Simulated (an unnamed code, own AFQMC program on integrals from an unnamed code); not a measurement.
# Al₂H₃ (doublet): AFQMC on the coupled-cluster ladder at scale of all distances = 1.521, cc-pVDZ

Aim: compute Al₂H₃ (doublet) with auxiliary-field quantum Monte Carlo on the same integrals as coupled cluster, and set the energies side by side.

The runs use the unnamed code, Gaussian basis, and an in-house AFQMC program on its integrals; all values are calculated; cc-pVDZ, frozen cores.

Plan: PBE (unrestricted); r2SCAN (unrestricted); PBE0 (unrestricted); B3LYP (unrestricted); wB97M-V (unrestricted); B2PLYP (unrestricted); CCSD(T) on UHF; CCSDT(Q) on UHF; Phaseless AFQMC, CISD trial on UHF; CCSD(T) on ROHF; CCSDT(Q) on ROHF; Phaseless AFQMC, CISD trial on ROHF; Phaseless AFQMC, single-determinant trial on ROHF.

2 further runs of the same task are left out: 2 that didn't finish.

**1. What is computed**

The geometry derives from a PBE0/def2-TZVP stationary point (not a proven minimum). All distances are scaled together.

5 atoms, charge 0, spin multiplicity 2.

Atoms are counted from 1 here; the program's logs count them from 0.

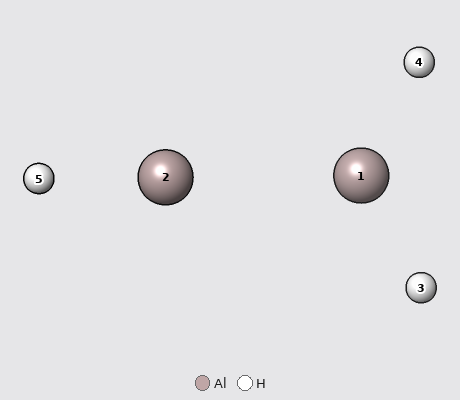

The geometry (aluminium light grey, hydrogen white); atoms are numbered from 1 in the order of the file.

**2. PBE (unrestricted)**

The input, in.yaml:

```yaml
crystal:
  periodic: [false, false, false]
  atoms:
    - {symbol: Al, position_ang: [0.000000, 0.000000, 1.837395]}
    - {symbol: Al, position_ang: [0.000000, 0.000000, -1.897457]}
    - {symbol: H, position_ang: [0.000000, 2.135753, 2.961354]}
    - {symbol: H, position_ang: [0.000000, -2.135752, 2.961354]}
    - {symbol: H, position_ang: [0.000000, 0.000000, -4.314929]}
basis:
  gaussian: {orbitals: cc-pVDZ}
magnetization: {spin_polarized: true, initial_magnetization: 1}
hamiltonian: {xc: {name: PBE}}
output: {orbitals: {seedname: orbitals}}
```

Started as:

```
$ dft run in.yaml --threads 1 --pin off --events-out ev --progress --plain --max-ram 1382MiB
```

Output:

```text
Functional definition: PBE
  name "PBE"
  cite "Perdew, Burke & Ernzerhof, Phys. Rev. Lett. 77, 3865 (1996) doi:10.1103/PhysRevLett.77.3865"
  parent pbe
  parameter kappa = 0.804
  parameter beta = 0.06672455060314922
  exchange = pbe_x(kappa = kappa, mu = beta*pi^2/3)
  correlation = pbe_c(beta = beta)
680 factors; their error is unknown
mean field evaluation 1: about -13224.7292 eV, gradient 1.5e1 eV
mean field evaluation 2: about -13197.2863 eV, gradient 3.9e1 eV
mean field evaluation 4: about -13221.1656 eV, gradient 1.4e1 eV
mean field evaluation 8: about -13228.0294 eV, gradient 2.3e-1 eV
mean field evaluation 16: about -13227.9911 eV, gradient 1.2e-3 eV
mean field evaluation 32: about -13227.7491 eV, gradient 3.3e0 eV
mean field evaluation 64: about -13227.6818 eV, gradient 3.9e0 eV
mean field evaluation 96: about -13226.9287 eV, gradient 4.0e0 eV
mean field -13227.99110385 eV, -486.1197068120 hartree, gradient 3.4e-5 eV, S^2 0.786990; 12 other end points of the search recorded, 0 dependent functions left out
reference -13227.99115060 eV, -486.1197085301 hartree; 15, 14 occupied and 36, 37 virtual orbitals, 680 factors
Total energy: -13227.99115060 eV, -486.1197085301 hartree
```

It took 6.5 s on 1 thread of Intel Xeon 6975P-C (Granite Rapids), shared host.

From the report: ⟨S²⟩ of the determinant 0.787 (pure doublet: 0.75).

**3. r2SCAN (unrestricted)**

Edit in.yaml of step 2 so:

```diff
@@ -11,3 +11,2 @@
 magnetization: {spin_polarized: true, initial_magnetization: 1}
-hamiltonian: {xc: {name: PBE}}
-output: {orbitals: {seedname: orbitals}}
+hamiltonian: {xc: {name: r2SCAN}}
```

Same command.

Output:

```text
Functional definition: r2SCAN
  name "r2SCAN"
  cite "Furness, Kaplan, Ning, Perdew & Sun, J. Phys. Chem. Lett. 11, 8208 (2020) doi:10.1021/acs.jpclett.0c02405"
  cite "Furness, Kaplan, Ning, Perdew & Sun, J. Phys. Chem. Lett. 11, 9248 (2020) doi:10.1021/acs.jpclett.0c03077"
  parent r2scan
  parameter k0 = 0.174
  parameter k1 = 0.065
  parameter a1 = 4.9479
  exchange = r2scan_x(k0 = k0, k1 = k1, a1 = a1)
  correlation = r2scan_c
680 factors; their error is unknown
mean field evaluation 1: about -13230.7693 eV, gradient 1.4e1 eV
mean field evaluation 2: about -13214.3071 eV, gradient 3.1e1 eV
mean field evaluation 4: about -13233.4383 eV, gradient 3.0e0 eV
mean field evaluation 8: about -13233.6557 eV, gradient 1.0e-1 eV
mean field evaluation 16: about -13233.6170 eV, gradient 1.5e-3 eV
mean field evaluation 32: about -13232.2042 eV, gradient 8.0e-1 eV
mean field evaluation 64: about -13232.5357 eV, gradient 6.9e-1 eV
mean field evaluation 96: about -13232.5732 eV, gradient 4.0e0 eV
mean field -13233.61696382 eV, -486.3264533526 hartree, gradient 2.8e-5 eV, S^2 0.870647; 14 other end points of the search recorded, 0 dependent functions left out
reference -13233.61698188 eV, -486.3264540164 hartree; 15, 14 occupied and 36, 37 virtual orbitals, 680 factors
Total energy: -13233.61698188 eV, -486.3264540164 hartree
```

It took 16 s on 1 thread of Intel Xeon 6975P-C (Granite Rapids), shared host.

From the report: ⟨S²⟩ of the determinant 0.871 (pure doublet: 0.75).

**4. PBE0 (unrestricted)**

Edit in.yaml of step 3 so:

```diff
@@ -11,2 +11,3 @@
 magnetization: {spin_polarized: true, initial_magnetization: 1}
-hamiltonian: {xc: {name: r2SCAN}}
+hamiltonian: {xc: {name: PBE0}}
+output: {orbitals: {seedname: orbitals}}
```

Same command.

Output:

```text
Functional definition: PBE0
  name "PBE0"
  cite "Adamo & Barone, J. Chem. Phys. 110, 6158 (1999) doi:10.1063/1.478522"
  cite "Perdew, Burke & Ernzerhof, Phys. Rev. Lett. 77, 3865 (1996) doi:10.1103/PhysRevLett.77.3865"
  parent pbe
  parameter a = 0.25
  parameter kappa = 0.804
  parameter beta = 0.06672455060314922
  exchange = (1 - a)*pbe_x(kappa = kappa, mu = beta*pi^2/3) + a*exact_x
  correlation = pbe_c(beta = beta)
490 factors; integrals over basis functions are off by at most 1.2e-3 eV
mean field evaluation 1: about -13226.6099 eV, gradient 1.2e1 eV
mean field evaluation 2: about -13224.8220 eV, gradient 1.6e1 eV
mean field evaluation 4: about -13228.9121 eV, gradient 9.8e-1 eV
mean field evaluation 8: about -13228.9523 eV, gradient 2.0e-1 eV
mean field evaluation 16: about -13228.9550 eV, gradient 4.4e-3 eV
mean field evaluation 32: about -13228.7248 eV, gradient 1.3e0 eV
mean field -13228.95496884 eV, -486.1551281973 hartree, gradient 9.8e-6 eV, S^2 0.853169; 6 other end points of the search recorded, 0 dependent functions left out
reference -13228.95500394 eV, -486.1551294870 hartree; 15, 14 occupied and 36, 37 virtual orbitals, 490 factors
Total energy: -13228.95500394 eV, -486.1551294870 hartree
```

Wall time 2.5 s (1 thread of Intel Xeon 6975P-C (Granite Rapids), shared host).

From the report: ⟨S²⟩ of the determinant 0.853 (pure doublet: 0.75).

**5. B3LYP (unrestricted)**

Edit in.yaml of step 4 so:

```diff
@@ -11,3 +11,2 @@
 magnetization: {spin_polarized: true, initial_magnetization: 1}
-hamiltonian: {xc: {name: PBE0}}
-output: {orbitals: {seedname: orbitals}}
+hamiltonian: {xc: {name: B3LYP}}
```

Launched as before.

Output:

```text
Functional definition: B3LYP
  name "B3LYP"
  cite "Stephens, Devlin, Chabalowski & Frisch, J. Phys. Chem. 98, 11623 (1994) doi:10.1021/j100096a001"
  cite "Becke, Phys. Rev. A 38, 3098 (1988) doi:10.1103/PhysRevA.38.3098"
  cite "Lee, Yang & Parr, Phys. Rev. B 37, 785 (1988) doi:10.1103/PhysRevB.37.785"
  cite "Vosko, Wilk & Nusair, Can. J. Phys. 58, 1200 (1980) doi:10.1139/p80-159"
  parameter a0 = 0.2
  parameter ax = 0.72
  parameter ac = 0.81
  exchange = (1 - a0 - ax)*slater_x + ax*b88_x + a0*exact_x
  correlation = (1 - ac)*vwn_rpa_c + ac*lyp_c
490 factors; integrals over basis functions are off by at most 1.2e-3 eV
mean field evaluation 1: about -13234.1234 eV, gradient 1.3e1 eV
mean field evaluation 2: about -13230.3550 eV, gradient 2.0e1 eV
mean field evaluation 4: about -13236.8038 eV, gradient 1.5e0 eV
mean field evaluation 8: about -13236.8641 eV, gradient 7.0e-2 eV
mean field evaluation 16: about -13236.8645 eV, gradient 5.7e-4 eV
mean field evaluation 32: about -13235.8179 eV, gradient 4.4e0 eV
mean field -13236.86447650 eV, -486.4457972424 hartree, gradient 2.1e-5 eV, S^2 0.830233; 6 other end points of the search recorded, 0 dependent functions left out
reference -13236.86476815 eV, -486.4458079604 hartree; 15, 14 occupied and 36, 37 virtual orbitals, 490 factors
Total energy: -13236.86476815 eV, -486.4458079604 hartree
```

It took 1.7 s on 1 thread of Intel Xeon 6975P-C (Granite Rapids), shared host.

From the report: ⟨S²⟩ of the determinant 0.830 (pure doublet: 0.75).

**6. wB97M-V (unrestricted)**

Edit in.yaml of step 5 so:

```diff
@@ -11,2 +11,3 @@
 magnetization: {spin_polarized: true, initial_magnetization: 1}
-hamiltonian: {xc: {name: B3LYP}}
+hamiltonian: {xc: {name: wB97M-V}}
+output: {orbitals: {seedname: orbitals}}
```

The command is unchanged.

Output:

```text
Functional definition: wB97M-V
  name "wB97M-V"
  cite "Mardirossian & Head-Gordon, J. Chem. Phys. 144, 214110 (2016) doi:10.1063/1.4952647"
  cite "Becke, J. Chem. Phys. 107, 8554 (1997) doi:10.1063/1.475007"
  cite "Vydrov & Van Voorhis, J. Chem. Phys. 133, 244103 (2010) doi:10.1063/1.3521275"
  # Of w^i u^j: cxij and so on, Table III.
  parameter omega = 0.3/bohr
  parameter cx = 0.15
  parameter cx01 = 1.007
  parameter cx10 = 0.259
  parameter css00 = 0.443
  parameter css04 = -1.437
  parameter css10 = -4.535
  parameter css20 = -3.390
  parameter css43 = 4.278
  parameter cos00 = 1.000
  parameter cos10 = 1.358
  parameter cos20 = 2.924
  parameter cos21 = -8.812
  parameter cos60 = -1.390
  parameter cos61 = 9.142
  parameter b = 6.0
  parameter c = 0.01
  gx(w, u) = 1 - cx + cx01*u + cx10*w
  gss(w, u) = css00 + css04*u^4 + css10*w + css20*w^2 + css43*w^4*u^3
  gos(w, u) = cos00 + cos10*w + (cos20 + cos21*u)*w^2 + (cos60 + cos61*u)*w^6
  exchange = spin_sum(e_x_unif_sr(omega)*gx(b97_w, b97_u_x)) + cx*exact_x_sr(omega) + exact_x_lr(omega)
  correlation = spin_sum(e_c_pw_mod_same_spin*gss(b97_w, b97_u_same))
      + integral(e_c_pw_mod_opposite_spin*gos(b97_w_opposite, b97_u_opposite)) + vv10(b, c)
490 factors; integrals over basis functions are off by at most 1.2e-3 eV
191 factors; integrals over basis functions are off by at most 2.2e-5 eV
mean field evaluation 1: about -13231.9795 eV, gradient 1.1e1 eV
mean field evaluation 2: about -13233.5418 eV, gradient 5.1e0 eV
mean field evaluation 4: about -13233.9469 eV, gradient 4.6e-1 eV
mean field evaluation 8: about -13233.9628 eV, gradient 1.0e-1 eV
mean field evaluation 16: about -13233.9638 eV, gradient 1.9e-3 eV
mean field evaluation 32: about -13233.9395 eV, gradient 6.0e-1 eV
mean field -13233.96382054 eV, -486.3392001019 hartree, gradient 1.5e-5 eV, S^2 0.818878; 3 other end points of the search recorded, 0 dependent functions left out
reference -13233.96387570 eV, -486.3392021291 hartree; 15, 14 occupied and 36, 37 virtual orbitals, 490 factors
Total energy: -13233.96387570 eV, -486.3392021291 hartree
```

Wall time 6 s (1 thread of Intel Xeon 6975P-C (Granite Rapids), shared host).

From the report: ⟨S²⟩ of the determinant 0.819 (pure doublet: 0.75).

**7. B2PLYP (unrestricted)**

Edit in.yaml of step 6 so:

```diff
@@ -11,3 +11,3 @@
 magnetization: {spin_polarized: true, initial_magnetization: 1}
-hamiltonian: {xc: {name: wB97M-V}}
-output: {orbitals: {seedname: orbitals}}
+hamiltonian: {xc: {name: B2PLYP}}
+correlation: {electrons: outside_noble_gas}
```

Launched as before.

Output:

```text
Functional definition: B2PLYP
  name "B2PLYP"
  cite "Grimme, J. Chem. Phys. 124, 034108 (2006) doi:10.1063/1.2148954"
  cite "Becke, Phys. Rev. A 38, 3098 (1988) doi:10.1103/PhysRevA.38.3098"
  cite "Lee, Yang & Parr, Phys. Rev. B 37, 785 (1988) doi:10.1103/PhysRevB.37.785"
  parameter a = 0.53
  parameter c = 0.27
  exchange = (1 - a)*b88_x + a*exact_x
  correlation = (1 - c)*lyp_c + c*(mp2_os + mp2_ss)
490 factors; integrals over basis functions are off by at most 1.2e-3 eV
mean field evaluation 1: about -13225.3080 eV, gradient 1.1e1 eV
mean field evaluation 2: about -13225.3092 eV, gradient 1.1e1 eV
mean field evaluation 4: about -13227.3206 eV, gradient 1.5e0 eV
mean field evaluation 8: about -13227.4326 eV, gradient 1.7e-1 eV
mean field evaluation 16: about -13227.4365 eV, gradient 5.9e-3 eV
mean field evaluation 32: about -13227.2321 eV, gradient 9.2e-1 eV
mean field -13227.43646109 eV, -486.0993240667 hartree, gradient 7.7e-6 eV, S^2 0.982402; 6 other end points of the search recorded, 0 dependent functions left out
10 core orbitals not correlated: weight in the atoms' cores, before any rotation towards them, 1.000 or more for the frozen orbitals, at most 0.000 for the correlated occupied ones
reference -13227.43664494 eV, -486.0993308231 hartree; 5, 4 occupied and 36, 37 virtual orbitals, 490 factors
second order -3.97002704 eV of doubles, -0.00000000 eV of singles
Total energy: -13228.50855224 eV, -486.1387226898 hartree
```

Wall time 3.4 s (1 thread of Intel Xeon 6975P-C (Granite Rapids), shared host).

From the report: ⟨S²⟩ of the determinant 0.982 (pure doublet: 0.75).

**8. CCSD(T) on UHF**

Edit in.yaml of step 7 so:

```diff
@@ -11,3 +11,2 @@
 magnetization: {spin_polarized: true, initial_magnetization: 1}
-hamiltonian: {xc: {name: B2PLYP}}
-correlation: {electrons: outside_noble_gas}
+correlation: {method: ccsd_t, electrons: outside_noble_gas, hamiltonian_folder: ham}
```

Same command.

Output:

```text
Functional definition: HF
  name "HF"
  cite "Fock, Z. Phys. 61, 126 (1930) doi:10.1007/BF01340294"
  parent pbe
  exchange = exact_x
  correlation = 0
490 factors; integrals over basis functions are off by at most 1.2e-3 eV
mean field evaluation 1: about -13204.1099 eV, gradient 9.0e0 eV
mean field evaluation 2: about -13204.1142 eV, gradient 9.0e0 eV
mean field evaluation 4: about -13206.0141 eV, gradient 2.2e0 eV
mean field evaluation 8: about -13206.3491 eV, gradient 4.1e-1 eV
mean field evaluation 16: about -13206.3892 eV, gradient 1.0e-4 eV
mean field evaluation 32: about -13206.1014 eV, gradient 7.7e-1 eV
mean field evaluation 64: about -13206.3493 eV, gradient 4.1e-1 eV
mean field evaluation 96: about -13206.3891 eV, gradient 4.3e-2 eV
mean field evaluation 128: about -13206.3026 eV, gradient 1.7e0 eV
mean field evaluation 160: about -13202.4656 eV, gradient 4.4e0 eV
mean field evaluation 192: about -13206.2517 eV, gradient 2.9e-1 eV
mean field evaluation 224: about -13205.2331 eV, gradient 8.1e-2 eV
mean field evaluation 256: about -13204.8814 eV, gradient 7.7e-1 eV
mean field evaluation 288: about -13204.9072 eV, gradient 3.4e-4 eV
mean field evaluation 320: about -13204.9120 eV, gradient 2.6e-1 eV
mean field evaluation 352: about -13204.2530 eV, gradient 2.9e0 eV
mean field evaluation 384: about -13203.3880 eV, gradient 7.2e-1 eV
mean field evaluation 416: about -13202.4329 eV, gradient 8.1e0 eV
mean field -13206.38918871 eV, -485.3258510729 hartree, gradient 3.3e-6 eV, S^2 1.394172; 16 other end points of the search recorded, 0 dependent functions left out
determinant -13206.38918871 eV, -485.3258510729 hartree, with singles and doubles -13210.63436014 eV, -485.4818582455 hartree
determinant -13205.30441635 eV, -485.2859864242 hartree, with singles and doubles -13208.93064611 eV, -485.4192479098 hartree
determinant -13205.23401045 eV, -485.2833990549 hartree, with singles and doubles -13208.86162937 eV, -485.4167115912 hartree
determinant -13205.02334615 eV, -485.2756572846 hartree, with singles and doubles -13209.24588077 eV, -485.4308325700 hartree
determinant -13204.91805979 eV, -485.2717880825 hartree, with singles and doubles -13208.47734341 eV, -485.4025893427 hartree
determinant -13204.90716749 eV, -485.2713877976 hartree, with singles and doubles -13209.03846323 eV, -485.4232101159 hartree
determinant -13203.45145271 eV, -485.2178912662 hartree, with singles and doubles -13208.35181601 eV, -485.3979762959 hartree
10 core orbitals not correlated: weight in the atoms' cores, before any rotation towards them, 1.000 or more for the frozen orbitals, at most 0.000 for the correlated occupied ones
reference -13206.38918871 eV, -485.3258510729 hartree; 5, 4 occupied and 36, 37 virtual orbitals, 490 factors
second order -2.56562071 eV of doubles, -0.00000000 eV of singles
cycle   1  -4.24532279 eV  change   -1.5e-4 eV  update   5.2e-3
cycle   2  -4.24689422 eV  change   -1.6e-3 eV  update   3.8e-3
cycle   3  -4.24922235 eV  change   -2.3e-3 eV  update   2.5e-3
cycle   4  -4.25076787 eV  change   -1.5e-3 eV  update   1.0e-3
cycle   5  -4.25232549 eV  change   -1.6e-3 eV  update   5.1e-4
cycle   6  -4.25381617 eV  change   -1.5e-3 eV  update   2.7e-4
cycle   7  -4.25445647 eV  change   -6.4e-4 eV  update   1.1e-4
cycle   8  -4.25454646 eV  change   -9.0e-5 eV  update   4.4e-5
cycle   9  -4.25452783 eV  change    1.9e-5 eV  update   2.1e-5
cycle  10  -4.25452182 eV  change    6.0e-6 eV  update   9.1e-6
perturbative correction -0.14500425 eV, -0.0053288079 hartree
Total energy: -13210.78871478 eV, -485.4875306739 hartree
```

Run time: 6 s. Hardware: 1 thread of Intel Xeon 6975P-C (Granite Rapids), shared host.

From the report: ⟨S²⟩ of the determinant 1.394 (pure doublet: 0.75); correlation -4.3995 eV; T1 0.078; largest double amplitude 0.09. The determinant is far from a pure spin state, so its energy mixes those of several spin states (harmless only where they are near-degenerate, as at dissociation).

This run also writes the integrals to the folder ham.

**9. CCSDT(Q) on UHF**

Edit in.yaml of step 8 so:

```diff
@@ -11,2 +11,2 @@
 magnetization: {spin_polarized: true, initial_magnetization: 1}
-correlation: {method: ccsd_t, electrons: outside_noble_gas, hamiltonian_folder: ham}
+correlation: {method: ccsdt_q, electrons: outside_noble_gas}
```

Launched as before.

Output:

```text
Functional definition: HF
  name "HF"
  cite "Fock, Z. Phys. 61, 126 (1930) doi:10.1007/BF01340294"
  parent pbe
  exchange = exact_x
  correlation = 0
929 factors; integrals over basis functions are off by at most 1.9e-7 eV
mean field evaluation 1: about -13204.1098 eV, gradient 9.0e0 eV
mean field evaluation 2: about -13204.1143 eV, gradient 9.0e0 eV
mean field evaluation 4: about -13206.0142 eV, gradient 2.2e0 eV
mean field evaluation 8: about -13206.3491 eV, gradient 4.1e-1 eV
mean field evaluation 16: about -13206.3892 eV, gradient 1.0e-4 eV
mean field evaluation 32: about -13206.1014 eV, gradient 7.7e-1 eV
mean field evaluation 64: about -13206.3493 eV, gradient 4.1e-1 eV
mean field evaluation 96: about -13206.3894 eV, gradient 3.8e-2 eV
mean field evaluation 128: about -13206.1259 eV, gradient 1.3e0 eV
mean field evaluation 160: about -13201.2641 eV, gradient 7.6e0 eV
mean field evaluation 192: about -13206.2517 eV, gradient 2.9e-1 eV
mean field evaluation 224: about -13205.2319 eV, gradient 1.3e-1 eV
mean field evaluation 256: about -13202.1999 eV, gradient 7.0e0 eV
mean field evaluation 288: about -13204.9072 eV, gradient 1.5e-3 eV
mean field evaluation 320: about -13204.9110 eV, gradient 2.5e-1 eV
mean field evaluation 352: about -13204.7463 eV, gradient 1.8e0 eV
mean field evaluation 384: about -13203.3886 eV, gradient 1.2e0 eV
mean field evaluation 416: about -13203.4651 eV, gradient 4.2e0 eV
mean field evaluation 448: about -13205.3044 eV, gradient 5.3e-4 eV
mean field -13206.38919112 eV, -485.3258511617 hartree, gradient 3.3e-6 eV, S^2 1.394176; 17 other end points of the search recorded, 0 dependent functions left out
determinant -13206.38919112 eV, -485.3258511617 hartree, with singles and doubles -13210.63439394 eV, -485.4818594878 hartree
determinant -13205.30443144 eV, -485.2859869785 hartree, with singles and doubles -13208.93067878 eV, -485.4192491102 hartree
determinant -13205.23402541 eV, -485.2833996049 hartree, with singles and doubles -13208.86166435 eV, -485.4167128769 hartree
determinant -13205.02335012 eV, -485.2756574307 hartree, with singles and doubles -13209.24589385 eV, -485.4308330507 hartree
determinant -13204.91806866 eV, -485.2717884084 hartree, with singles and doubles -13208.47737287 eV, -485.4025904255 hartree
determinant -13204.90717321 eV, -485.2713880078 hartree, with singles and doubles -13209.03849173 eV, -485.4232111633 hartree
determinant -13203.73054929 eV, -485.2281478762 hartree, with singles and doubles -13206.57491427 eV, -485.3326763615 hartree
determinant -13203.45145612 eV, -485.2178913916 hartree, with singles and doubles -13208.35185525 eV, -485.3979777381 hartree
10 core orbitals not correlated: weight in the atoms' cores, before any rotation towards them, 1.000 or more for the frozen orbitals, at most 0.000 for the correlated occupied ones
reference -13206.38919112 eV, -485.3258511617 hartree; 5, 4 occupied and 36, 37 virtual orbitals, 929 factors
second order -2.56568872 eV of doubles, -0.00000000 eV of singles
cycle   1  -3.30728341 eV  change   -7.4e-1 eV  update   1.2e-1
cycle   2  -4.00441927 eV  change   -7.0e-1 eV  update   7.8e-2
cycle   3  -4.22535092 eV  change   -2.2e-1 eV  update   4.8e-2
cycle   4  -4.39658251 eV  change   -1.7e-1 eV  update   3.2e-2
cycle   5  -4.45924555 eV  change   -6.3e-2 eV  update   1.7e-2
cycle   6  -4.47623265 eV  change   -1.7e-2 eV  update   8.8e-3
cycle   7  -4.48344717 eV  change   -7.2e-3 eV  update   4.3e-3
cycle   8  -4.48780409 eV  change   -4.4e-3 eV  update   2.1e-3
cycle   9  -4.48747689 eV  change    3.3e-4 eV  update   1.1e-3
cycle  10  -4.48665098 eV  change    8.3e-4 eV  update   6.5e-4
cycle  11  -4.48681071 eV  change   -1.6e-4 eV  update   3.8e-4
cycle  12  -4.48687029 eV  change   -6.0e-5 eV  update   2.4e-4
cycle  13  -4.48710748 eV  change   -2.4e-4 eV  update   1.4e-4
cycle  14  -4.48712288 eV  change   -1.5e-5 eV  update   8.5e-5
cycle  15  -4.48708384 eV  change    3.9e-5 eV  update   5.4e-5
cycle  16  -4.48705349 eV  change    3.0e-5 eV  update   3.7e-5
cycle  17  -4.48703993 eV  change    1.4e-5 eV  update   2.5e-5
cycle  18  -4.48705738 eV  change   -1.7e-5 eV  update   1.6e-5
cycle  19  -4.48708467 eV  change   -2.7e-5 eV  update   1.0e-5
cycle  20  -4.48710435 eV  change   -2.0e-5 eV  update   6.6e-6
cycle  21  -4.48710786 eV  change   -3.5e-6 eV  update   3.6e-6
cycle  22  -4.48710809 eV  change   -2.3e-7 eV  update   2.5e-6
cycle  23  -4.48710672 eV  change    1.4e-6 eV  update   1.6e-6
cycle  24  -4.48710610 eV  change    6.2e-7 eV  update   1.0e-6
perturbative correction -0.01020776 eV, -0.0003751284 hartree
Total energy: -13210.88650499 eV, -485.4911243978 hartree
```

Wall time 29 s (1 thread of Intel Xeon 6975P-C (Granite Rapids), shared host); peak memory 0.44 GiB.

From the report: ⟨S²⟩ of the determinant 1.394 (pure doublet: 0.75); correlation -4.4973 eV; T1 0.085; largest double amplitude 0.11. The determinant is far from a pure spin state, so its energy mixes those of several spin states (harmless only where they are near-degenerate, as at dissociation).

(Part 1 of 2 ends here.)
